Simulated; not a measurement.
# AlSiH₃ (triplet): correlated methods under varied settings

What do other methods and options give for AlSiH₃ (triplet) at this geometry, and how long do they take?

Computed with an electronic-structure code, Gaussian basis. Level: the settings change from run to run.

32 further runs of the same task are left out: 6 for a known fault of the program, 11 that didn't finish, 15 set aside as unsound or not needed.

## 1. What is computed

The geometry is a PBE0/def2-TZVP stationary point (not a proven minimum).

5 atoms, charge 0, spin multiplicity 3.

Atoms are counted from 1 here; the program's logs count them from 0.

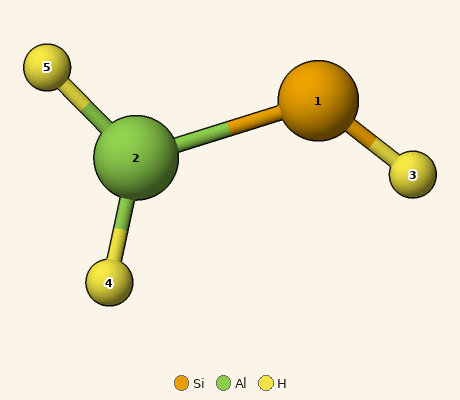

The geometry (silicon amber, aluminium green, hydrogen yellow); atoms are numbered from 1 in the order of the file.

## 2. CASCI(2,4)/6-31G

Input file in.yaml:

```yaml
crystal:
  periodic: [false, false, false]
  atoms:
    - {symbol: Si, position_ang: [0.000000, -0.088069, 1.200716]}
    - {symbol: Al, position_ang: [0.000000, 0.045214, -1.184371]}
    - {symbol: H, position_ang: [0.000000, 1.090439, 2.125646]}
    - {symbol: H, position_ang: [0.000000, 1.468638, -1.885604]}
    - {symbol: H, position_ang: [0.000000, -1.315430, -1.992670]}
basis:
  gaussian: {orbitals: 6-31G}
magnetization: {spin_polarized: false, initial_magnetization: 2}
correlation: {active_space: {window: {electrons: 2, orbitals: 4}, fixed_orbitals: true, states: [{multiplicity: 3, weights: [1, 1]}]}}
```

Launch:

```bash
> dft run in.yaml --threads 1 --pin off --events-out ev --progress --plain --max-ram 2393MiB
```

Log:

```text
Functional definition: HF
  name "HF"
  cite "Fock, Z. Phys. 61, 126 (1930) doi:10.1007/BF01340294"
  parent pbe
  exchange = exact_x
  correlation = 0
678 factors; integrals over basis functions are off by at most 1.1e-7 eV
mean field evaluation 1: about -14487.7727 eV, gradient 8.1e0 eV
mean field evaluation 2: about -14487.7765 eV, gradient 8.1e0 eV
mean field evaluation 4: about -14488.6331 eV, gradient 7.7e-1 eV
mean field evaluation 8: about -14488.6501 eV, gradient 4.2e-4 eV
mean field -14488.65006512 eV, -532.4480691336 hartree, gradient 3.0e-6 eV, S^2 2.000000; 0 other end points of the search recorded, 0 dependent functions left out
reference -14488.65006512 eV, -532.4480691336 hartree; 16, 14 occupied and 16, 18 virtual orbitals, 678 factors
state -14488.65129783 eV, -532.4481144346 hartree
state -14483.94554807 eV, -532.2751813208 hartree
Total energy: -14486.29842295 eV, -532.3616478777 hartree
```

Run time: 0.6 s. Hardware: 1 thread of Arm Neoverse N1, shared host.

From the report: 8 determinants; active occupations (of the averaged states) 1.00, 0.50, 0.50, 0.00.

## 3. BCCD on ROHF/6-31G

Changes to in.yaml since step 2:

```diff
@@ -11,2 +11,2 @@
 magnetization: {spin_polarized: false, initial_magnetization: 2}
-correlation: {active_space: {window: {electrons: 2, orbitals: 4}, fixed_orbitals: true, states: [{multiplicity: 3, weights: [1, 1]}]}}
+correlation: {method: bccd, electrons: outside_noble_gas}
```

The command is unchanged.

Log:

```text
Functional definition: HF
  name "HF"
  cite "Fock, Z. Phys. 61, 126 (1930) doi:10.1007/BF01340294"
  parent pbe
  exchange = exact_x
  correlation = 0
374 factors; integrals over basis functions are off by at most 2.0e-4 eV
mean field evaluation 1: about -14487.7730 eV, gradient 8.1e0 eV
mean field evaluation 2: about -14487.7765 eV, gradient 8.1e0 eV
mean field evaluation 4: about -14488.6329 eV, gradient 7.7e-1 eV
mean field evaluation 8: about -14488.6499 eV, gradient 4.2e-4 eV
mean field evaluation 16: about -14488.6448 eV, gradient 9.1e-2 eV
mean field -14488.64992773 eV, -532.4480640843 hartree, gradient 2.8e-6 eV, S^2 2.000000; 0 other end points of the search recorded, 0 dependent functions left out
10 core orbitals not correlated: weight in the atoms' cores, before any rotation towards them, 1.000 or more for the frozen orbitals, at most 0.000 for the correlated occupied ones
reference -14488.64992773 eV, -532.4480640843 hartree; 6, 4 occupied and 16, 18 virtual orbitals, 374 factors
second order -1.79472661 eV of doubles, -0.02902948 eV of singles
cycle   1  -2.30657582 eV  change   -4.8e-1 eV  update   6.5e-2
cycle   2  -2.54140358 eV  change   -2.3e-1 eV  update   2.9e-2
cycle   3  -2.55023283 eV  change   -8.8e-3 eV  update   9.9e-3
cycle   4  -2.55016769 eV  change    6.5e-5 eV  update   4.3e-3
cycle   5  -2.54943060 eV  change    7.4e-4 eV  update   1.8e-3
cycle   6  -2.54905406 eV  change    3.8e-4 eV  update   6.2e-4
cycle   7  -2.54925901 eV  change   -2.0e-4 eV  update   2.4e-4
cycle   8  -2.54931161 eV  change   -5.3e-5 eV  update   1.0e-4
cycle   9  -2.54923851 eV  change    7.3e-5 eV  update   3.8e-5
cycle  10  -2.54924725 eV  change   -8.7e-6 eV  update   1.4e-5
cycle  11  -2.54924795 eV  change   -7.0e-7 eV  update   5.4e-6
Total energy: -14491.19917568 eV, -532.5417472186 hartree
```

Run time: 0.93 s. Hardware: 1 thread of Arm Neoverse N1, shared host.

From the report: correlation -2.5492 eV; largest double amplitude 0.03.

## 4. BCCD on UHF/cc-pVDZ

Changes to in.yaml since step 3:

```diff
@@ -9,4 +9,5 @@
 basis:
-  gaussian: {orbitals: 6-31G}
-magnetization: {spin_polarized: false, initial_magnetization: 2}
+  gaussian: {orbitals: cc-pVDZ}
+magnetization: {spin_polarized: true, initial_magnetization: 2}
 correlation: {method: bccd, electrons: outside_noble_gas}
+accuracy: high
```

Same command.

Log:

```text
Functional definition: HF
  name "HF"
  cite "Fock, Z. Phys. 61, 126 (1930) doi:10.1007/BF01340294"
  parent pbe
  exchange = exact_x
  correlation = 0
1102 factors; integrals over basis functions are off by at most 3.8e-9 eV
mean field evaluation 1: about -14489.7004 eV, gradient 7.8e0 eV
mean field evaluation 2: about -14489.7061 eV, gradient 7.8e0 eV
mean field evaluation 4: about -14490.7431 eV, gradient 8.9e-1 eV
mean field evaluation 8: about -14490.7800 eV, gradient 6.5e-3 eV
mean field evaluation 16: about -14489.7005 eV, gradient 7.8e0 eV
mean field -14490.78005095 eV, -532.5263446688 hartree, gradient 3.1e-8 eV, S^2 2.016288; 0 other end points of the search recorded, 0 dependent functions left out
10 core orbitals not correlated: weight in the atoms' cores, before any rotation towards them, 1.000 or more for the frozen orbitals, at most 0.000 for the correlated occupied ones
reference -14490.78005095 eV, -532.5263446688 hartree; 6, 4 occupied and 35, 37 virtual orbitals, 1102 factors
second order -3.58295218 eV of doubles, -0.00000000 eV of singles
cycle   1  -4.33198109 eV  change   -7.5e-1 eV  update   7.1e-2
cycle   2  -4.61020811 eV  change   -2.8e-1 eV  update   2.9e-2
cycle   3  -4.61993177 eV  change   -9.7e-3 eV  update   1.2e-2
cycle   4  -4.61848685 eV  change    1.4e-3 eV  update   5.6e-3
cycle   5  -4.61770188 eV  change    7.8e-4 eV  update   3.0e-3
cycle   6  -4.61756067 eV  change    1.4e-4 eV  update   1.2e-3
cycle   7  -4.61814642 eV  change   -5.9e-4 eV  update   4.8e-4
cycle   8  -4.61825523 eV  change   -1.1e-4 eV  update   2.2e-4
cycle   9  -4.61808327 eV  change    1.7e-4 eV  update   8.8e-5
cycle  10  -4.61811304 eV  change   -3.0e-5 eV  update   3.5e-5
cycle  11  -4.61811696 eV  change   -3.9e-6 eV  update   1.5e-5
cycle  12  -4.61812375 eV  change   -6.8e-6 eV  update   5.6e-6
cycle  13  -4.61812010 eV  change    3.6e-6 eV  update   2.2e-6
cycle  14  -4.61811855 eV  change    1.6e-6 eV  update   7.8e-7
cycle  15  -4.61811875 eV  change   -2.0e-7 eV  update   2.8e-7
cycle  16  -4.61811891 eV  change   -1.7e-7 eV  update   1.3e-7
cycle  17  -4.61811900 eV  change   -9.1e-8 eV  update   7.0e-8
cycle  18  -4.61811899 eV  change    1.7e-8 eV  update   3.7e-8
cycle  19  -4.61811899 eV  change   -4.3e-9 eV  update   2.3e-8
cycle  20  -4.61811885 eV  change    1.4e-7 eV  update   7.1e-8
cycle  21  -4.61811881 eV  change    3.8e-8 eV  update   2.5e-8
cycle  22  -4.61811881 eV  change    3.7e-9 eV  update   1.0e-8
cycle  23  -4.61811881 eV  change  -3.0e-10 eV  update   5.4e-9
cycle  24  -4.61811881 eV  change  -6.0e-10 eV  update   2.3e-9
cycle  25  -4.61811881 eV  change  -4.9e-11 eV  update  9.4e-10
Total energy: -14495.39816976 eV, -532.6960574047 hartree
```

Wall time 6 s (1 thread of Arm Neoverse N1, shared host).

From the report: ⟨S²⟩ of the determinant 2.016 (pure triplet: 2.00); correlation -4.6181 eV; largest double amplitude 0.03.

## 5. CISDTQ/STO-3G

Changes to in.yaml since step 4:

```diff
@@ -9,5 +9,4 @@
 basis:
-  gaussian: {orbitals: cc-pVDZ}
-magnetization: {spin_polarized: true, initial_magnetization: 2}
-correlation: {method: bccd, electrons: outside_noble_gas}
-accuracy: high
+  gaussian: {orbitals: STO-3G}
+magnetization: {spin_polarized: false, initial_magnetization: 2}
+correlation: {active_space: {ras: {orbitals: [4, 2, 5], electrons: 10, max_holes: 4, max_particles: 4}, fixed_orbitals: true}}
```

Same command.

Log:

```text
Functional definition: HF
  name "HF"
  cite "Fock, Z. Phys. 61, 126 (1930) doi:10.1007/BF01340294"
  parent pbe
  exchange = exact_x
  correlation = 0
223 factors; integrals over basis functions are off by at most 4.9e-5 eV
mean field evaluation 1: about -14318.4690 eV, gradient 1.2e1 eV
mean field evaluation 2: about -14318.4740 eV, gradient 1.2e1 eV
mean field evaluation 4: about -14319.8164 eV, gradient 1.2e0 eV
mean field evaluation 8: about -14319.8407 eV, gradient 1.0e-2 eV
mean field -14319.84074031 eV, -526.2444408697 hartree, gradient 1.6e-6 eV, S^2 2.000000; 0 other end points of the search recorded, 0 dependent functions left out
reference -14319.84074031 eV, -526.2444408697 hartree; 16, 14 occupied and 5, 7 virtual orbitals, 223 factors
state -14321.93543235 eV, -526.3214193822 hartree
Total energy: -14321.93543235 eV, -526.3214193822 hartree
```

Run time: 1.3 s. Hardware: 1 thread of Arm Neoverse N1, shared host.

From the report: 41,544 determinants.

## 6. HF/6-31G*

Changes to in.yaml since step 5:

```diff
@@ -9,4 +9,6 @@
 basis:
-  gaussian: {orbitals: STO-3G}
+  gaussian: {orbitals: "6-31G*"}
 magnetization: {spin_polarized: false, initial_magnetization: 2}
-correlation: {active_space: {ras: {orbitals: [4, 2, 5], electrons: 10, max_holes: 4, max_particles: 4}, fixed_orbitals: true}}
+hamiltonian: {xc: hf}
+scf: {lower_state_search: full}
+output: {forces: true, orbitals: {seedname: orbitals}}
```

The command is unchanged.

Log:

```text
Functional definition: HF
  name "HF"
  cite "Fock, Z. Phys. 61, 126 (1930) doi:10.1007/BF01340294"
  parent pbe
  exchange = exact_x
  correlation = 0
426 factors; integrals over basis functions are off by at most 1.2e-3 eV
mean field evaluation 1: about -14488.7839 eV, gradient 9.4e0 eV
mean field evaluation 2: about -14488.8046 eV, gradient 9.5e0 eV
mean field evaluation 4: about -14489.7828 eV, gradient 9.0e-1 eV
mean field evaluation 8: about -14489.8092 eV, gradient 1.5e-1 eV
mean field evaluation 16: about -14447.5474 eV, gradient 6.1e1 eV
mean field evaluation 32: about -14489.7726 eV, gradient 5.5e-1 eV
mean field evaluation 64: about -14489.8098 eV, gradient 6.7e-2 eV
mean field evaluation 96: about -14483.4124 eV, gradient 2.2e1 eV
mean field -14489.80985638 eV, -532.4906906759 hartree, gradient 2.1e-5 eV, S^2 2.000000; 6 other end points of the search recorded, 0 dependent functions left out
the calculation of the forces begins
reference -14489.80985638 eV, -532.4906906759 hartree; 16, 14 occupied and 28, 30 virtual orbitals, 426 factors
Total energy: -14489.80985638 eV, -532.4906906759 hartree
Atom 0 at     0.000000    -0.088069     1.200716 Å, force     0.000000     0.181697     0.443371 eV/Å
Atom 1 at     0.000000     0.045214    -1.184371 Å, force    -0.000000     0.073343    -0.189519 eV/Å
Atom 2 at     0.000000     1.090439     2.125646 Å, force     0.000000    -0.221464    -0.199888 eV/Å
Atom 3 at     0.000000     1.468638    -1.885604 Å, force     0.000000    -0.076141    -0.030928 eV/Å
Atom 4 at     0.000000    -1.315430    -1.992670 Å, force     0.000000     0.042565    -0.023036 eV/Å
Dipole moment:     0.000000    -0.016763    -0.071432 e Å
```

Wall time 1.3 s (1 thread of Arm Neoverse N1, shared host).

(Part 1 of 2 ends here.)
